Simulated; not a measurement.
```yaml
crystal:
  lattice:
    - [4.17399, -4.17399, 0.00000]
    - [4.17399, 4.17399, 0.00000]
    - [0.00000, 0.00000, 8.21859]
  atoms:
    - { symbol: Eu, position: [0.50000, 0.50000, 0.49886] }
    - { symbol: Eu, position: [0.00000, 0.00000, 0.49886] }
    - { symbol: Al, position: [0.75638, 0.25638, 0.17052] }
    - { symbol: Al, position: [0.24362, 0.74362, 0.17052] }
    - { symbol: Al, position: [0.24362, 0.25638, 0.17052] }
    - { symbol: Al, position: [0.75638, 0.74362, 0.17052] }
    - { symbol: Al, position: [0.75794, 0.25794, 0.83173] }
    - { symbol: Al, position: [0.24206, 0.74206, 0.83173] }
    - { symbol: Al, position: [0.75794, 0.74206, 0.83173] }
    - { symbol: Al, position: [0.24206, 0.25794, 0.83173] }
    - { symbol: Si, position: [0.50000, 0.00000, 0.35667] }
    - { symbol: Si, position: [0.00000, 0.50000, 0.62831] }
    - { symbol: Si, position: [0.50000, 0.00000, 0.64467] }
    - { symbol: Rh, position: [0.00000, 0.00000, 0.00303] }
    - { symbol: Rh, position: [0.50000, 0.50000, 0.00303] }
```

No Hubbard U on the f states and no spin–orbit coupling; spin-polarised.

The calculation used DFT r2SCAN, scalar-relativistic, plane waves, PAW.

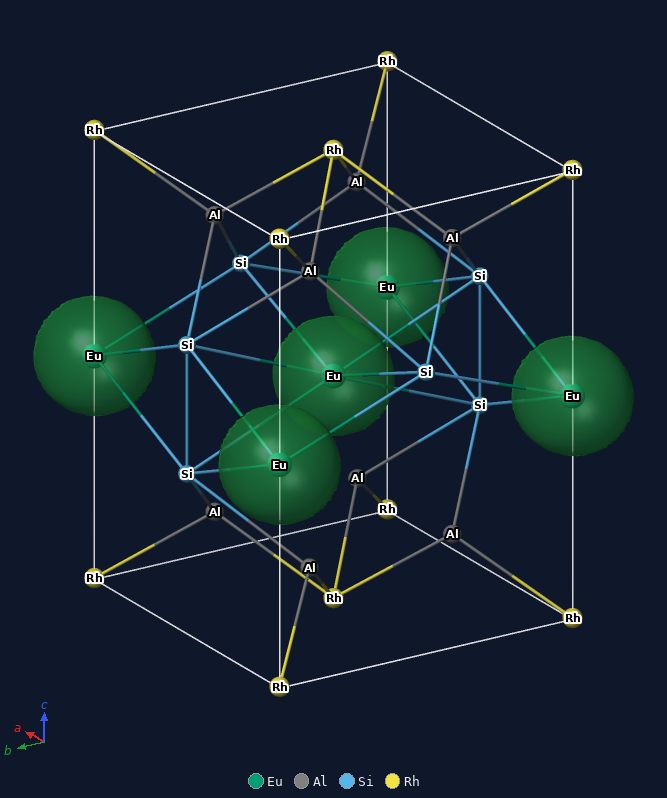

Eu2Al8Si3Rh2 (cell with a defect). Isosurface of the spin density (up minus down) at +0.1 e/Å³ (green), seen at an oblique angle. Sticks mark near contacts.

Core electrons are frozen (PAW), and the valence fields are smoothed inside the atomic spheres.

### Describe the spin distribution.

The largest spin moments sit on Eu: +6.7 μB (×2) in one cell of 15 atoms, with smaller moments on other sites: Si (up to −0.05 μB): parallel main moments (a ferromagnetic arrangement) in this solution. The cell of the calculation (15 atoms) carries 13.6 μB of net spin moment.

The r2SCAN relaxation behind this (15 atoms in its input) took 33 s (wall time) on 8 threads of Intel Xeon at 2.6 GHz (Ice Lake), with a peak memory of 1.7 GiB. The command was `dft run input.yaml --threads 8 --pin off --max-ram 14336MiB --backend cpu --events-out ev --progress --plain --runs-dir out`. The host was shared with other jobs. The program was a development build.
